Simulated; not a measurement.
Single-point calculation, with input and output: Al$_{2}$O$_{3}$

The run: single-point calculation of Al$_{2}$O$_{3}$ (C2/c, 10 atoms in the cell). Method and program: DFT PBE, scalar-relativistic, plane waves, PAW, PAW set soft_1, no spin polarisation.

The structure derives from an entry of the Crystallography Open Database. Figures and captions count atoms from 1; the log counts them from 0 in places.

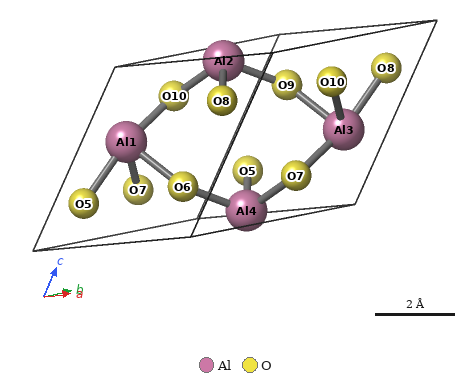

Fig. 1: The structure as given in the input (ball-and-stick view of the reduced cell, seen at an oblique angle; atoms are numbered from 1 in the order of the input).

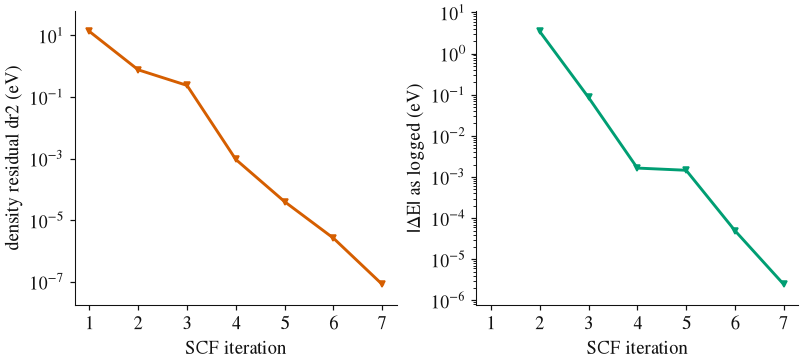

Fig. 2: Convergence of the self-consistent field: density residual dr2 and size of the energy change against the SCF iteration. The residual falls at every step.

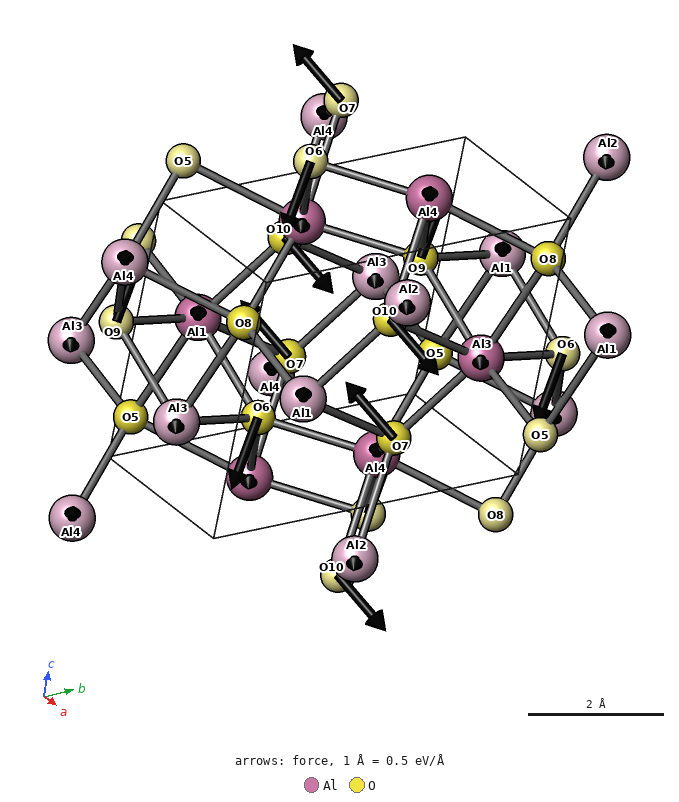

Fig. 3: Forces on the atoms as black arrows (ball-and-stick view of the reduced cell, seen slightly off an axis; neighbours outside the cell are drawn fainter; atoms are numbered from 1 in the order of the input); the smallest are left out. The largest act on O6, O9 (0.58 eV/Å); O7, O10 (0.57 eV/Å). The geometry is not a stationary point of this energy.

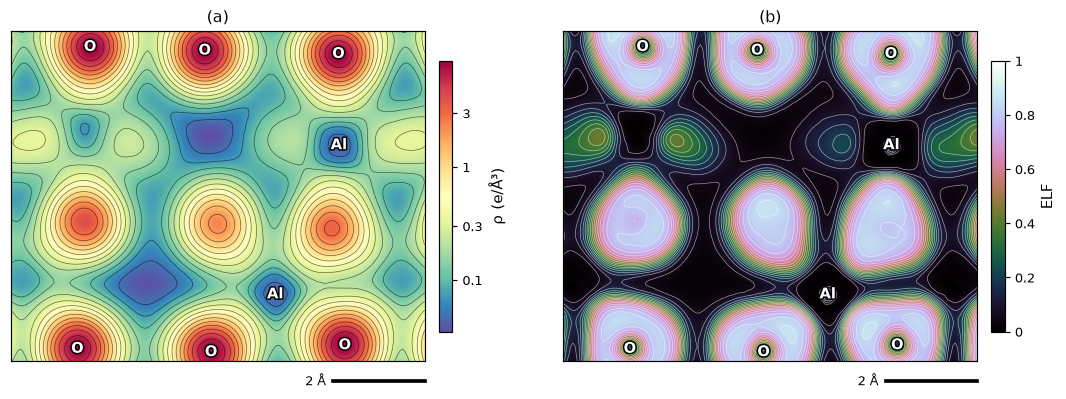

Fig. 4: (a) valence electron density; (b) ELF on the (011) plane of the conventional cell. Al–O (1.88 Å): ρ at the midpoint is about 0.62 e/Å³; the ELF is about 0.80 at the midpoint. Al–O (1.99 Å): the density is about 0.49 e/Å³ at the midpoint; the ELF is about 0.75 at the midpoint. Away from the nuclei the density in this plane falls to 0.03 e/Å³ at its lowest. Core electrons are frozen (PAW), so the fields are smoothed inside the atomic spheres.

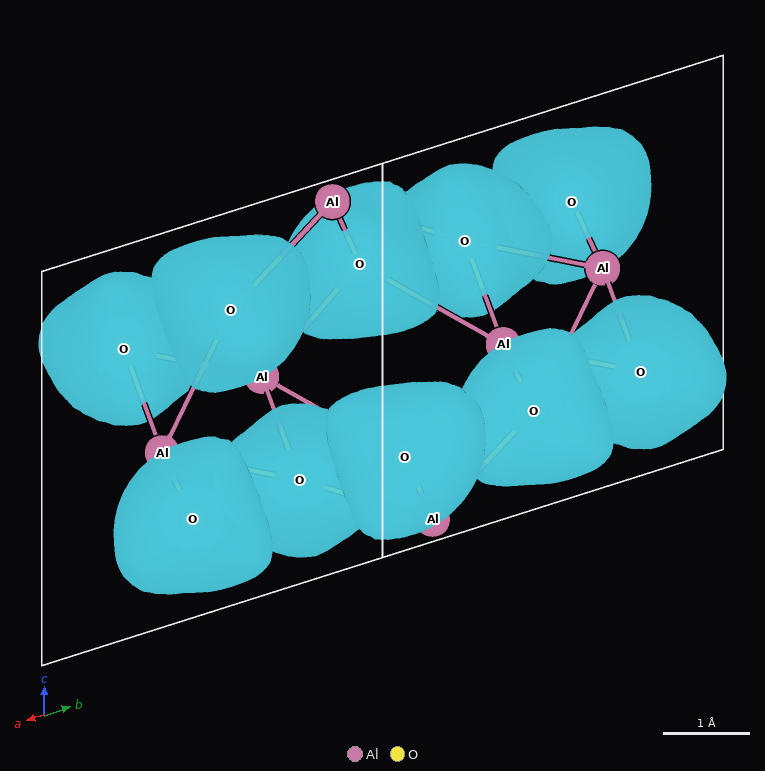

Fig. 5: Isosurface of the ELF at 0.7 (cyan), seen along [110]. Core shells and regions of very low density are left out. Sticks mark near contacts. The outline is the cell set on symmetry axes. Values along the shortest contacts: Al–O (1.87 Å): the ELF is about 0.80 at the midpoint. Al–O (1.95 Å): the ELF is about 0.80 at the midpoint.

The input that produced these results follows, with the program's output.

## Input file
```yaml
crystal:
  lattice:
    - [2.4040892946, 1.3880016014, 4.3737619151]
    - [-2.4040892946, 1.3880016014, 4.3737619151]
    - [0.0, -2.7760032028, 4.3737619151]
  atoms:
    - { symbol: Al, position: [0.8537557826, 0.8530247471, 0.8496075401] }
    - { symbol: Al, position: [0.6469886765, 0.6462331964, 0.6503900572] }
    - { symbol: Al, position: [0.1462442174, 0.1469752529, 0.1503924599] }
    - { symbol: Al, position: [0.3530113235, 0.3537668036, 0.3496099428] }
    - { symbol: O, position: [0.0561232351, 0.4438085601, 0.7500250882] }
    - { symbol: O, position: [0.7422265167, 0.0667239453, 0.4544090718] }
    - { symbol: O, position: [0.4333101567, 0.7577483952, 0.0456250309] }
    - { symbol: O, position: [0.9438767649, 0.5561914399, 0.2499749118] }
    - { symbol: O, position: [0.2577734833, 0.9332760547, 0.5455909282] }
    - { symbol: O, position: [0.5666898433, 0.2422516048, 0.9543749691] }
basis:
  ecutwfc: 520.0
kpoints:
  mp_grid: { grid: [6, 6, 6] }
hamiltonian:
  xc: pbe
  pseudopotentials: { kind: paw, paw: { folder: soft_1 } }
scf:
  occupations: { method: gaussian, width: 0.05 }
output:
  forces: true
  stress: true
  eigenvalues: true
  write_density: true
  write_potential: true
  elf: true
  volumetric_format: npy
```

Command:
```bash
dft run input.yaml --threads 4 --pin off --max-ram 8192MiB --backend cpu --events-out ev --progress --plain --runs-dir out
```

## Log
```
Engine: dft, aarch64-unknown-linux-gnu
Pseudopotentials: kind: paw
Pseudopotential: Al, paw, valence charge 3, recommended cutoff 420 eV (normal), [file]
Pseudopotential: O, paw, valence charge 6, recommended cutoff 420 eV (normal), [file]
Functional definition: PBE
  parameter kappa = 0.804
  parameter beta = 0.06672455060314922
  exchange = pbe_x(kappa = kappa, mu = beta*pi^2/3)
  correlation = pbe_c(beta = beta)
Crystal: 10 atoms, lattice volume = 87.568 Å³
Basis set: ecut = 520 eV, 2327 PW (Γ), exchange–correlation on 80×80×80 points (8 copies of the dense FFT grid, shifted against one another)
Bands: 34, of which v1, the nominal top of the filled ones, is band 24 counted from 1 (23 counted from 0)
Symmetry: 2 space group operations
Space group: P-1 (ITA 2), of the structure as read, at distance tolerance 4.4e-5 Å
k-points: 112 of 216
Non-local potential: Al, projectors of the file, l = 0: 2, l = 1: 2, l = 2: 1
Non-local potential: O, projectors of the file, l = 0: 2, l = 1: 2, l = 2: 1
PAW form: soft (Blöchl's): semilocal exchange-correlation on the pseudo side does not see the compensation charge
PAW one-centre angular grid: Al, 110 points (default); XC on 64 Gauss nodes
PAW one-centre angular grid: O, 110 points (default); XC on 64 Gauss nodes
Initial density: superposition of atomic densities (chi_scale 0.1, normalization cell, long waves kept (reshape's long-wave potential 0.00 eV rms))
Initial wavefunctions: pseudopotential atomic-orbital guess
Functional: x = pbe(κ = 0.804, μ = 0.2195149727645171), c = pbe(β = 0.06672455060314922)
SCF iter   1: F=—  HF=-5573.132692 eV  |F-HF|=—  |Δ(HF+E_count)|=         —  Δρ=1.28e-1  dr2=1.35e1  ethr=3.10e-3  ⟨swp⟩=7.3  Hψ=18854  notcnv=0  defer=52
preconditioner: auto → Resta (q_TF=auto, 2.468 Å⁻¹)  ε∞=3.3  [insulator: Δε(μ)=6.730 eV  Ē_g=18.098 eV  σ=0.050 eV  W_gap=1.00  n_scr=20 (ndim 8)  ℏωp=27.5 eV  f_vac=0.000  D(μ)=0.00/eV (n_scr^D=0)  ε∞_Penn≈3.3]
SCF iter   2: F=—  HF=-5569.668413 eV  |F-HF|=—  |Δ(HF+E_count)|=    3.46e0  Δρ=4.26e-2  dr2=7.66e-1  ethr=3.10e-3  ⟨swp⟩=3.0  Hψ=8716  notcnv=0  defer=408
SCF iter   3: F=—  HF=-5569.582437 eV  |F-HF|=—  |Δ(HF+E_count)|=   8.60e-2  Δρ=2.19e-2  dr2=2.39e-1  ethr=1.59e-3  ⟨swp⟩=2.0  Hψ=4070  notcnv=0  defer=408
SCF iter   4: F=—  HF=-5569.580791 eV  |F-HF|=—  |Δ(HF+E_count)|=   1.65e-3  Δρ=1.46e-3  dr2=9.42e-4  ethr=4.98e-4  ⟨swp⟩=3.0  Hψ=6667  notcnv=0  defer=408
SCF iter   5: F=—  HF=-5569.582249 eV  |F-HF|=—  |Δ(HF+E_count)|=   1.46e-3  Δρ=1.90e-4  dr2=4.02e-5  ethr=1.96e-6  ⟨swp⟩=2.1  Hψ=5947  notcnv=0  defer=408
SCF iter   6: F=—  HF=-5569.582298 eV  |F-HF|=—  |Δ(HF+E_count)|=   4.97e-5  Δρ=5.18e-5  dr2=2.63e-6  ethr=8.37e-8  ⟨swp⟩=2.0  Hψ=6353  notcnv=0  defer=408
SCF iter   7: F=-5569.582301 eV  HF=-5569.582301 eV  |F-HF|=3.09e-8  |Δ(HF+E_count)|=   2.45e-6  Δρ=1.17e-5  dr2=8.28e-8  ethr=2.08e-10  ⟨swp⟩=14.9  Hψ=31228  notcnv=0
SCF 1 converged in 7 iterations: F = -5569.582301 eV  dr2 = 8.28e-8
  greatest PAW one-centre occupation: 0.857 electrons in one spin orbital (limit 2), on the O atom at site 9 (counted from 0), in its partial waves of l = 0
SCF converged after 7 iterations
Free energy (F): -5569.582301 eV
Harris-Foulkes:  -5569.582301 eV  (|F-HF|=3.09e-8)
Internal energy: -5569.582301 eV  (E = F + TS)
E sigma→0 (E₀):  -5569.582301 eV
Fermi energy:    10.302995 eV
--- Per-component energies (eV) ---
  E_band       = 51.573946
  E_kinetic    = 1135.890003
  E_local      = -1991.432557  (includes V_loc(G=0)·N_el)
  E_nonlocal   = 350.726976
  E_hartree    = 756.846996
  E_xc         = -590.724828
  E_vxc        = -679.122062  (∫ρ·V_xc dr)
  E_paw        = -2857.265433  (= ΣΔE_a)
  E_vpaw       = -278.182886  (= ΣTr[D̂ρ^β])
  E_aug_tail   = 0.001306  (compensation charges beyond the density's cutoff)
  E_ewald      = -2373.624764
  E_smearing   = -0.000000  (= −TS)
  E_closure    = -0.000000  (closes the sum)
  Σ components = -5569.582301   (vs F -5569.582301, Δ=0.00e0)
--- Forces (eV/Å), atoms counted from 1 ---
  atom   1  Al     0.00177804    -0.12824406     0.04500136
  atom   2  Al     0.00088318     0.12789933    -0.04502756
  atom   3  Al    -0.00177804     0.12824406    -0.04500136
  atom   4  Al    -0.00088318    -0.12789933     0.04502756
  atom   5  O     -0.03267697     0.00128672     0.00151468
  atom   6  O      0.29744288     0.24379895    -0.42949133
  atom   7  O      0.29665792    -0.24259835     0.42798546
  atom   8  O      0.03267697    -0.00128672    -0.00151468
  atom   9  O     -0.29744288    -0.24379895     0.42949133
  atom  10  O     -0.29665792     0.24259835    -0.42798546
  max |Σ_I F_I| component: 0.00e0 eV/Å
--- Stress (GPa, compression-positive) ---
       -1.487523       0.003071      -0.000368
        0.003071       1.821480       0.516111
       -0.000368       0.516099       0.251257
  P = ⅓ Tr σ = 0.1951 GPa (1.951 kbar)
--- Band table (eV; the first three rows and the last of 112) ---
  k-point 0: bands = ["-11.6598", "-9.4447", "-9.2164", "-9.1534", "-8.8879", "-8.8866", "0.6065", "1.5585", "1.9494", "1.9614", "3.0453", "3.0691", "3.2802", "4.1359", "4.4621", "5.8940", "5.9801", "6.0028", "6.2444", "6.7422", "6.9919", "7.2277", "7.2461", "7.4440", "13.1620", "16.2625", "17.6735", "18.3458", "18.7600", "18.8738", "19.4915", "19.5014", "19.5942", "20.4767"]
  k-point 1: bands = ["-11.5223", "-9.5202", "-9.2407", "-9.2251", "-8.9534", "-8.8948", "0.7424", "1.3424", "1.7740", "2.5507", "2.5639", "3.0527", "4.0799", "4.6110", "4.7243", "5.4931", "5.8715", "5.9930", "6.0874", "6.5859", "6.6245", "6.9731", "7.2316", "7.3692", "13.7949", "16.7651", "17.3118", "18.0778", "18.4633", "18.6996", "19.5245", "19.6260", "20.0355", "20.1412"]
  k-point 2: bands = ["-11.1321", "-9.9476", "-9.2622", "-9.1852", "-9.0957", "-8.9483", "0.9408", "1.3967", "1.5844", "2.4188", "3.2411", "3.6022", "4.3386", "5.0261", "5.0948", "5.3267", "5.5014", "5.6226", "5.9110", "5.9979", "6.5197", "6.7431", "7.1394", "7.2235", "15.1084", "16.8684", "17.2469", "17.5011", "18.0863", "18.6778", "19.3091", "19.4843", "19.9287", "20.5614"]
  k-point 111: bands = ["-10.7094", "-10.7094", "-9.0793", "-9.0792", "-9.0238", "-9.0238", "1.8674", "1.8674", "2.9413", "2.9415", "3.0994", "3.0996", "3.3707", "3.3708", "5.1441", "5.1442", "5.3236", "5.3237", "5.5200", "5.5200", "6.9317", "6.9317", "7.0319", "7.0320", "15.6798", "15.6798", "18.1451", "18.1453", "19.2787", "19.2793", "19.7113", "19.7115", "19.9312", "19.9312"]
```

## Results in brief

```tsv
quantity	value
outcome	converged
space group (tolerance 0.01 Å)	C2/c (15)
electrons treated	48
free energy	−5569.5823 eV
Fermi energy	10.303 eV
gap on the k-point mesh	5.72 eV
pressure	0.20 GPa
largest force (length of the vector)	0.577 eV/Å
hardware	4 threads of Arm Neoverse N1, 98 GiB of memory available, shared host
wall time	18 s (CPU time 70 s)
peak memory	0.63 GiB
```
